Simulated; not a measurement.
**FeCo3: convergence and cost**

Aim, for FeCo3: sweep the k-point mesh shifted by half a step.

Computed with an electronic-structure code (DFT PBEsol, scalar-relativistic, plane waves, PAW, unless a step's input says otherwise).

1 further run of the same task is left out (set aside as unsound or not needed). Runs told in other sessions of the task aren't counted.

### Step 1. Starting point

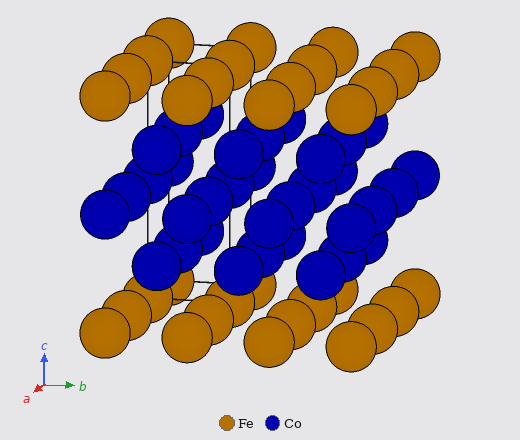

Start, viewed slightly off an axis; iron orange, cobalt blue. 3×3×1 cells are drawn. Atoms on the faces are drawn again on the opposite ones.

Structure file:

```
CELL_PARAMETERS angstrom
2.46601 0.00000 0.00000
0.00000 2.46601 0.00000
0.00000 0.00000 7.06346
ATOMIC_POSITIONS crystal
Fe 0.00000 0.00000 0.00000
Co 0.50000 0.50000 0.74540
Co 0.00000 0.00000 0.50000
Co 0.50000 0.50000 0.25460
```

The structure comes from the Materials Project (structure only); it is used as listed.

### Step 2. The base input

input.yaml reads:

```yaml
crystal:
  lattice:
    - [2.46601, 0.0, 0.0]
    - [0.0, 2.46601, 0.0]
    - [0.0, 0.0, 7.063459]
  atoms:
    - { symbol: Fe, position: [0.0, 0.0, 0.0], spin: 2.76 }
    - { symbol: Co, position: [0.5, 0.5, 0.745404], spin: 1.86 }
    - { symbol: Co, position: [0.0, 0.0, 0.5], spin: 1.91 }
    - { symbol: Co, position: [0.5, 0.5, 0.254596], spin: 1.86 }
basis:
  ecutwfc: 420
kpoints:
  mp_grid: { grid: [16, 16, 6] }
hamiltonian:
  xc: pbesol
scf:
  occupations: { method: gaussian, width: 0.1 }
output:
  forces: true
  stress: true
  eigenvalues: true
  populations: true
magnetization:
  spin_polarized: true
```

It was run beforehand and gave: -4931.9203 eV/atom at zero smearing, pressure -2.63 GPa, largest force 0.162 eV/Å, no gap on the mesh, site moments Fe +2.43, Co +1.66 (×2), Co +1.73 μB, in 16 SCF cycles and 39 s.

### Step 3. K-point mesh shifted by half a step: 10×10×4

input.yaml reads:

```yaml
crystal:
  lattice:
    - [2.46601, 0.0, 0.0]
    - [0.0, 2.46601, 0.0]
    - [0.0, 0.0, 7.063459]
  atoms:
    - { symbol: Fe, position: [0.0, 0.0, 0.0], spin: 2.67 }
    - { symbol: Co, position: [0.5, 0.5, 0.745404], spin: 1.82 }
    - { symbol: Co, position: [0.0, 0.0, 0.5], spin: 1.9 }
    - { symbol: Co, position: [0.5, 0.5, 0.254596], spin: 1.82 }
basis:
  ecutwfc: 420
kpoints:
  mp_grid: { grid: [10, 10, 4], shift: [0.5, 0.5, 0.5] }
hamiltonian:
  xc: pbesol
scf:
  occupations: { method: gaussian, width: 0.1 }
output:
  forces: true
  stress: true
  eigenvalues: true
  populations: true
magnetization:
  spin_polarized: true
```

Command:

```console
> dft run input.yaml --threads 1 --pin off --max-ram 2560MiB --backend cpu --events-out ev --progress --plain --runs-dir out
```

Standard output (excerpt; [...] marks lines left out):

```text
Warning: RAYON_NUM_THREADS=1 ignored (pool sized by the plan → 1); use --threads N
[...]
Pseudopotentials: kind: paw
Pseudopotential: Fe, paw, valence charge 16, recommended cutoff 420 eV (normal), Fe.paw
Pseudopotential: Co, paw, valence charge 17, recommended cutoff 420 eV (normal), Co.paw
Functional definition: PBEsol
[...]
Crystal: 4 atoms, lattice volume = 42.954 Å³
Basis set: ecut = 420 eV, 807 PW (Γ), exchange–correlation on 36×36×96 points (8 copies of the dense FFT grid, shifted against one another)
Bands: 46, of which v1, the nominal top of the filled ones, is band 34 counted from 1 (33 counted from 0)
Symmetry: 16 space group operations
Space group: P4/mmm (ITA 123), of the structure as read, at distance tolerance 3.5e-5 Å
Magnetic group: BNS 123.339 (UNI 999), of the structure as read, at distance tolerance 3.5e-5 Å
k-points: 30 of 400
[...]
Starting moments: Σ|m| = 8.21 μB on 4 of 4 sites
[...]
SCF iter   1: F=—  HF=-19727.384821 eV  |F-HF|=—  |Δ(HF+E_count)|=         —  Δρ=9.10e-2 (↑8.13e-2 ↓9.10e-2)  dr2=6.65e0  dr2_m=3.57e-1  M=7.022 μB ∫|m|=7.195 μB  β_m=0.30  ethr=3.10e-3  ⟨swp⟩=5.5  Hψ=8901  notcnv=0  defer=34
[...]
spin=Collinear: Kerker preconditioning applied to the charge; magnetization (m = ρ↑ − ρ↓) channel mixes plain (no charge-response kernel on spin).
[...]
SCF iter  29: F=-19727.693561 eV  HF=-19727.693561 eV  |F-HF|=1.42e-8  |Δ(HF+E_count)|=   4.10e-9  Δρ=3.18e-6 (↑1.02e-6 ↓3.18e-6)  dr2=1.47e-8  dr2_m=5.03e-10  M=7.287 μB ∫|m|=7.736 μB  ethr=4.10e-11  ⟨swp⟩=5.8  Hψ=9117  notcnv=0
[...]
SCF converged after 29 iterations
Magnetization: 7.2870 μB (37.1435 up, 29.8565 down)
Absolute magnetization: 7.7372 μB (∫|ρ↑−ρ↓|, with the PAW one-centre terms)
Spin contamination: 0.0989 ħ² per cell (⟨S²⟩ above its minimum at these occupations)
Per-site moments (μB) at R_I (Å): [(2.424601072164225, 1.0172291249999998), (1.6613980235221286, 1.014220151917746), (1.7279485657016527, 1.014220151917746), (1.6613980235221286, 1.014220151917746)]
Free energy (F): -19727.693561 eV
[...]
E sigma→0 (E₀):  -19727.682416 eV
Entropy (-TS):   -0.022291 eV (-5.573 meV/atom)
Fermi energy:    19.051401 eV
[...]
--- Forces (eV/Å), atoms counted from 1 ---
  atom   1  Fe    -0.00000000     0.00000000     0.00000000
  atom   2  Co     0.00000000     0.00000000    -0.18273232
  atom   3  Co    -0.00000000     0.00000000     0.00000000
  atom   4  Co     0.00000000     0.00000000     0.18273232
[...]
--- Stress (GPa, compression-positive) ---
       -2.762426       0.000000       0.000000
        0.000000      -2.762426       0.000000
        0.000000       0.000000      -2.353739
  P = ⅓ Tr σ = -2.6262 GPa (-26.262 kbar)
--- Band table (eV; the first three rows and the last of 60) ---
[...]
--- Löwdin populations: 4 sites ---
  site symbol       q [e]    m [muB]
     0     Fe     15.7920     2.4861
     1     Co     16.7669     1.6561
     2     Co     16.7704     1.7168
     3     Co     16.7669     1.6561
  spilling = 0.013490 (of n_electrons = 67.000000)
```

Wall time 11 s (1 thread of Intel Xeon 6975P-C (Granite Rapids), shared host); peak memory 0.52 GiB.

Read-out: -4931.9206 eV/atom at zero smearing, pressure -2.63 GPa, largest force 0.183 eV/Å and no gap on the mesh. Site moments in spheres: Fe +2.42, Co +1.66 (×2), Co +1.73 μB; cell moment 7.29 μB.

### Step 4. K-point mesh shifted by half a step set to 12×12×4

input.yaml, as its differences from that of step 3:

```diff
@@ -13,3 +13,3 @@
 kpoints:
-  mp_grid: { grid: [10, 10, 4], shift: [0.5, 0.5, 0.5] }
+  mp_grid: { grid: [12, 12, 4], shift: [0.5, 0.5, 0.5] }
 hamiltonian:
```

Command:

```console
> dft run input.yaml --threads 1 --pin off --max-ram 2560MiB --backend cpu --events-out ev --progress --plain --runs-dir out
```

Standard output:

```text
Warning: RAYON_NUM_THREADS=1 ignored (pool sized by the plan → 1); use --threads N
Engine: dft, x86_64-unknown-linux-gnu
Pseudopotentials: kind: paw
Pseudopotential: Fe, paw, valence charge 16, recommended cutoff 420 eV (normal), Fe.paw
Pseudopotential: Co, paw, valence charge 17, recommended cutoff 420 eV (normal), Co.paw
Functional definition: PBEsol
  exchange = pbesol_x
  correlation = pbesol_c
Crystal: 4 atoms, lattice volume = 42.954 Å³
Basis set: ecut = 420 eV, 807 PW (Γ), exchange–correlation on 36×36×96 points (8 copies of the dense FFT grid, shifted against one another)
Bands: 46, of which v1, the nominal top of the filled ones, is band 34 counted from 1 (33 counted from 0)
Symmetry: 16 space group operations
Space group: P4/mmm (ITA 123), of the structure as read, at distance tolerance 3.5e-5 Å
Magnetic group: BNS 123.339 (UNI 999), of the structure as read, at distance tolerance 3.5e-5 Å
k-points: 42 of 576
Non-local potential: Fe, projectors of the file, l = 0: 3, l = 1: 2, l = 2: 3, l = 3: 1
Non-local potential: Co, projectors of the file, l = 0: 3, l = 1: 2, l = 2: 3, l = 3: 1
PAW form: soft (Blöchl's): semilocal exchange-correlation on the pseudo side does not see the compensation charge
PAW frozen core: Fe, regenerated for the run's functional, and the local potential with it (the file was generated under x = pbe(κ = 0.804, μ = 0.2195149727645171), c = pbe(β = 0.06672455060314922))
PAW frozen core: Co, regenerated for the run's functional, and the local potential with it (the file was generated under x = pbe(κ = 0.804, μ = 0.2195149727645171), c = pbe(β = 0.06672455060314922))
PAW one-centre angular grid: Fe, 590 points (default); XC on 64 Gauss nodes
PAW one-centre angular grid: Co, 590 points (default); XC on 64 Gauss nodes
Initial density: superposition of atomic densities (chi_scale 0.1, normalization cell)
Starting moments: Σ|m| = 8.21 μB on 4 of 4 sites
Initial wavefunctions: pseudopotential atomic-orbital guess
Functional: x = pbesol(κ = 0.804, μ = 0.12345679012345678), c = pbesol(β = 0.046)
SCF iter   1: F=—  HF=-19727.386051 eV  |F-HF|=—  |Δ(HF+E_count)|=         —  Δρ=9.01e-2 (↑8.16e-2 ↓9.01e-2)  dr2=6.67e0  dr2_m=3.27e-1  M=7.004 μB ∫|m|=7.181 μB  β_m=0.30  ethr=3.10e-3  ⟨swp⟩=5.6  Hψ=12559  notcnv=0  defer=64
Mixer restart at iter 1: flushing history
preconditioner: auto → Kerker (q_TF=auto, 2.938 Å⁻¹)  [metal: Δε(μ)=0.010 eV  Ē_g=9.028 eV  σ=0.100 eV  W_gap=0.05  n_scr=18 (ndim 8)  ℏωp=33.5 eV  f_vac=0.000  D(μ)=5.13/eV (n_scr^D=74)]
spin=Collinear: Kerker preconditioning applied to the charge; magnetization (m = ρ↑ − ρ↓) channel mixes plain (no charge-response kernel on spin).
SCF iter   2: F=—  HF=-19725.081644 eV  |F-HF|=—  |Δ(HF+E_count)|=    2.30e0  Δρ=4.38e-2 (↑1.42e-2 ↓4.38e-2)  dr2=5.18e-1  dr2_m=2.62e-1  M=7.473 μB ∫|m|=7.725 μB  β_m=0.35  ethr=3.10e-3  ⟨swp⟩=2.1  Hψ=6446  notcnv=0  defer=390
SCF iter   3: F=—  HF=-19726.083832 eV  |F-HF|=—  |Δ(HF+E_count)|=    1.00e0  Δρ=2.11e-2 (↑2.11e-2 ↓1.68e-2)  dr2=3.63e-2  dr2_m=1.19e-1  M=7.469 μB ∫|m|=7.785 μB  β_m=0.56  ethr=7.74e-4  ⟨swp⟩=2.0  Hψ=4682  notcnv=0  defer=386
SCF iter   4: F=—  HF=-19727.318960 eV  |F-HF|=—  |Δ(HF+E_count)|=    1.24e0  Δρ=2.08e-2 (↑2.08e-2 ↓1.01e-2)  dr2=1.45e-1  dr2_m=4.29e-2  M=7.418 μB ∫|m|=7.801 μB  β_m=0.78  ethr=5.42e-5  ⟨swp⟩=2.0  Hψ=7370  notcnv=0  defer=386
SCF iter   5: F=—  HF=-19727.688165 eV  |F-HF|=—  |Δ(HF+E_count)|=   3.69e-1  Δρ=1.42e-2 (↑1.42e-2 ↓4.08e-3)  dr2=7.95e-2  dr2_m=1.39e-2  M=7.361 μB ∫|m|=7.794 μB  β_m=0.68  ethr=5.42e-5  ⟨swp⟩=2.0  Hψ=7414  notcnv=0  defer=386
SCF iter   6: F=—  HF=-19727.696211 eV  |F-HF|=—  |Δ(HF+E_count)|=   8.05e-3  Δρ=4.66e-3 (↑4.66e-3 ↓2.21e-3)  dr2=1.23e-2  dr2_m=2.18e-3  M=7.329 μB ∫|m|=7.769 μB  β_m=0.73  ethr=5.42e-5  ⟨swp⟩=2.0  Hψ=7297  notcnv=0  defer=388
SCF iter   7: F=—  HF=-19727.696790 eV  |F-HF|=—  |Δ(HF+E_count)|=   5.79e-4  Δρ=1.64e-3 (↑1.61e-3 ↓1.64e-3)  dr2=1.10e-3  dr2_m=7.14e-4  M=7.328 μB ∫|m|=7.774 μB  β_m=0.74  ethr=1.84e-5  ⟨swp⟩=2.1  Hψ=5201  notcnv=0  defer=388
SCF iter   8: F=—  HF=-19727.697427 eV  |F-HF|=—  |Δ(HF+E_count)|=   6.37e-4  Δρ=8.67e-4 (↑7.37e-4 ↓8.67e-4)  dr2=7.81e-4  dr2_m=1.35e-4  M=7.328 μB ∫|m|=7.778 μB  β_m=0.87  ethr=1.64e-6  ⟨swp⟩=2.2  Hψ=5075  notcnv=0  defer=388
SCF iter   9: F=—  HF=-19727.697362 eV  |F-HF|=—  |Δ(HF+E_count)|=   6.53e-5  Δρ=4.09e-4 (↑4.09e-4 ↓3.55e-4)  dr2=8.35e-5  dr2_m=3.36e-5  M=7.326 μB ∫|m|=7.777 μB  β_m=0.83  ethr=1.17e-6  ⟨swp⟩=1.6  Hψ=4166  notcnv=0  defer=388
SCF iter  10: F=—  HF=-19727.697378 eV  |F-HF|=—  |Δ(HF+E_count)|=   1.67e-5  Δρ=2.52e-4 (↑1.93e-4 ↓2.52e-4)  dr2=4.55e-5  dr2_m=9.07e-7  M=7.325 μB ∫|m|=7.777 μB  β_m=0.73  ethr=1.25e-7  ⟨swp⟩=2.1  Hψ=5709  notcnv=0  defer=388
SCF iter  11: F=—  HF=-19727.697381 eV  |F-HF|=—  |Δ(HF+E_count)|=   2.82e-6  Δρ=1.33e-4 (↑7.95e-5 ↓1.33e-4)  dr2=1.20e-5  dr2_m=8.12e-7  M=7.325 μB ∫|m|=7.777 μB  β_m=0.79  ethr=6.79e-8  ⟨swp⟩=2.0  Hψ=5162  notcnv=0  defer=388
SCF iter  12: F=—  HF=-19727.697386 eV  |F-HF|=—  |Δ(HF+E_count)|=   4.62e-6  Δρ=4.36e-5 (↑4.36e-5 ↓4.32e-5)  dr2=2.08e-6  dr2_m=1.12e-7  M=7.326 μB ∫|m|=7.778 μB  β_m=0.76  ethr=1.79e-8  ⟨swp⟩=2.0  Hψ=4593  notcnv=0  defer=388
SCF iter  13: F=—  HF=-19727.697386 eV  |F-HF|=—  |Δ(HF+E_count)|=   5.17e-9  Δρ=1.42e-5 (↑5.95e-6 ↓1.42e-5)  dr2=1.92e-7  dr2_m=9.93e-9  M=7.326 μB ∫|m|=7.778 μB  β_m=0.88  ethr=3.10e-9  ⟨swp⟩=2.1  Hψ=5156  notcnv=0  defer=388
SCF iter  14: F=—  HF=-19727.697386 eV  |F-HF|=—  |Δ(HF+E_count)|=   2.19e-8  Δρ=6.90e-6 (↑6.90e-6 ↓6.19e-6)  dr2=5.65e-8  dr2_m=1.98e-9  M=7.326 μB ∫|m|=7.778 μB  β_m=0.79  ethr=2.87e-10  ⟨swp⟩=1.1  Hψ=3870  notcnv=0  defer=388
SCF iter  15: F=—  HF=-19727.697386 eV  |F-HF|=—  |Δ(HF+E_count)|=  7.82e-10  Δρ=5.97e-6 (↑2.89e-6 ↓5.97e-6)  dr2=2.21e-8  dr2_m=2.10e-9  M=7.326 μB ∫|m|=7.778 μB  β_m=0.78  ethr=8.43e-11  ⟨swp⟩=2.0  Hψ=5703  notcnv=0  defer=388
SCF iter  16: F=-19727.697386 eV  HF=-19727.697386 eV  |F-HF|=8.20e-8  |Δ(HF+E_count)|=   3.35e-9  Δρ=1.27e-5 (↑2.44e-6 ↓1.27e-5)  dr2=9.01e-8  dr2_m=1.06e-8  M=7.326 μB ∫|m|=7.778 μB  ethr=3.30e-11  ⟨swp⟩=6.8  Hψ=15103  notcnv=0
SCF 1 converged in 16 iterations: F = -19727.697386 eV  dr2 = 9.01e-8
SCF converged after 16 iterations
Magnetization: 7.3259 μB (37.1629 up, 29.8371 down)
Absolute magnetization: 7.7792 μB (∫|ρ↑−ρ↓|, with the PAW one-centre terms)
Spin contamination: 0.1007 ħ² per cell (⟨S²⟩ above its minimum at these occupations)
Per-site moments (μB) at R_I (Å): [(2.455826842313616, 1.0172291249999998), (1.6686724802156767, 1.014220151917746), (1.7219299497554246, 1.014220151917746), (1.6686724802156767, 1.014220151917746)]
Free energy (F): -19727.697386 eV
Harris-Foulkes:  -19727.697386 eV  (|F-HF|=8.20e-8)
Internal energy: -19727.679071 eV  (E = F + TS)
E sigma→0 (E₀):  -19727.688229 eV
Entropy (-TS):   -0.018314 eV (-4.579 meV/atom)
Fermi energy:    19.044104 eV
--- Per-component energies (eV) ---
  E_band       = -916.537311
  E_kinetic    = 1714.236389
  E_local      = -10485.658138  (includes V_loc(G=0)·N_el)
  E_nonlocal   = 1587.250052
  E_hartree    = 4396.190248
  E_xc         = -591.205000
  E_vxc        = -766.079722  (∫ρ·V_xc dr)
  E_paw        = -5782.934598  (= ΣΔE_a)
  E_vpaw       = -1758.666926  (= ΣTr[D̂ρ^β])
  E_aug_tail   = 0.001071  (compensation charges beyond the density's cutoff)
  E_ewald      = -10566.303556
  E_core_change = 0.744459  (= ΣΔE_core)
  E_smearing   = -0.018314  (= −TS)
  E_closure    = 0.000000  (closes the sum)
  Σ components = -19727.697386   (vs F -19727.697386, Δ=0.00e0)
--- Forces (eV/Å), atoms counted from 1 ---
  atom   1  Fe    -0.00000000     0.00000000     0.00000000
  atom   2  Co     0.00000000     0.00000000    -0.15460976
  atom   3  Co    -0.00000000     0.00000000     0.00000000
  atom   4  Co     0.00000000     0.00000000     0.15460976
  max |Σ_I F_I| component: 2.78e-17 eV/Å
--- Stress (GPa, compression-positive) ---
       -2.308297       0.000000       0.000000
        0.000000      -2.308297       0.000000
        0.000000       0.000000      -2.627710
  P = ⅓ Tr σ = -2.4148 GPa (-24.148 kbar)
--- Band table (eV; the first three rows and the last of 84) ---
  k-point 0 ↑: bands = ["-76.8235", "-76.6820", "-76.6760", "-68.8800", "-40.2907", "-40.1254", "-40.1219", "-40.0536", "-40.0026", "-39.9903", "-39.9832", "-39.9740", "-39.9727", "-35.0862", "-34.8937", "-34.8933", "10.0032", "12.2252", "13.2189", "13.7024", "14.3810", "15.1268", "15.5061", "16.3360", "16.4178", "16.4484", "16.7185", "16.7896", "17.2191", "17.2903", "17.4584", "17.5135", "17.6608", "17.7264", "17.9295", "18.1207", "18.3847", "18.4934", "18.7543", "21.4056", "29.0067", "33.6791", "33.8883", "36.6544", "36.7832", "37.8197"]
  k-point 1 ↑: bands = ["-76.8236", "-76.6821", "-76.6759", "-68.8800", "-40.2905", "-40.1255", "-40.1219", "-40.0545", "-40.0017", "-39.9905", "-39.9834", "-39.9739", "-39.9724", "-35.0862", "-34.8937", "-34.8933", "10.4008", "11.2047", "13.7049", "13.7795", "14.5011", "14.8018", "15.8719", "16.1658", "16.5416", "16.5443", "16.8038", "16.8741", "17.1178", "17.3173", "17.4289", "17.5464", "17.7796", "18.0554", "18.1030", "18.1183", "18.3905", "18.5355", "18.6876", "19.9811", "31.1326", "34.0340", "34.2615", "34.5064", "35.3875", "35.7310"]
  k-point 2 ↑: bands = ["-76.8201", "-76.6793", "-76.6741", "-68.8757", "-40.2859", "-40.1579", "-40.1190", "-40.0431", "-40.0241", "-39.9967", "-39.9923", "-39.9819", "-39.9732", "-35.0826", "-34.9295", "-34.8905", "10.3736", "12.5173", "13.4732", "13.9048", "14.5239", "15.2210", "15.5657", "16.2360", "16.4347", "16.4947", "16.5041", "16.5725", "17.0567", "17.3473", "17.4263", "17.5311", "17.5498", "17.7636", "18.0015", "18.0371", "18.2273", "18.5074", "18.7159", "22.4143", "29.0707", "31.3715", "33.9921", "34.3427", "35.4803", "37.0127"]
  k-point 41 ↓: bands = ["-74.6928", "-74.6179", "-74.6179", "-65.9597", "-38.2989", "-38.2988", "-38.1899", "-38.1788", "-38.1395", "-38.1282", "-38.1244", "-38.0617", "-38.0594", "-32.3811", "-32.3807", "-32.1966", "15.1501", "15.2063", "15.5999", "15.7873", "15.8476", "15.8538", "16.2809", "16.3046", "18.2011", "18.2546", "19.2078", "19.2140", "19.6901", "19.8053", "20.1668", "20.4171", "20.4638", "20.5117", "20.8128", "21.5681", "23.1880", "23.8154", "24.6923", "25.3773", "29.2989", "29.9654", "30.5078", "30.5303", "30.7805", "30.9679"]
--- Löwdin populations: 4 sites ---
  site symbol       q [e]    m [muB]
     0     Fe     15.7926     2.5178
     1     Co     16.7671     1.6636
     2     Co     16.7727     1.7100
     3     Co     16.7671     1.6636
  spilling = 0.013442 (of n_electrons = 67.000000)
```

It took 10 s on 1 thread of Intel Xeon 6975P-C (Granite Rapids), shared host; peak memory 0.55 GiB.

This run gives -4931.9221 eV/atom at zero smearing, pressure -2.41 GPa, largest force 0.155 eV/Å and no gap on the mesh. Site moments in spheres: Fe +2.46, Co +1.67 (×2), Co +1.72 μB; cell moment 7.33 μB.

(Part 1 of 2 ends here.)
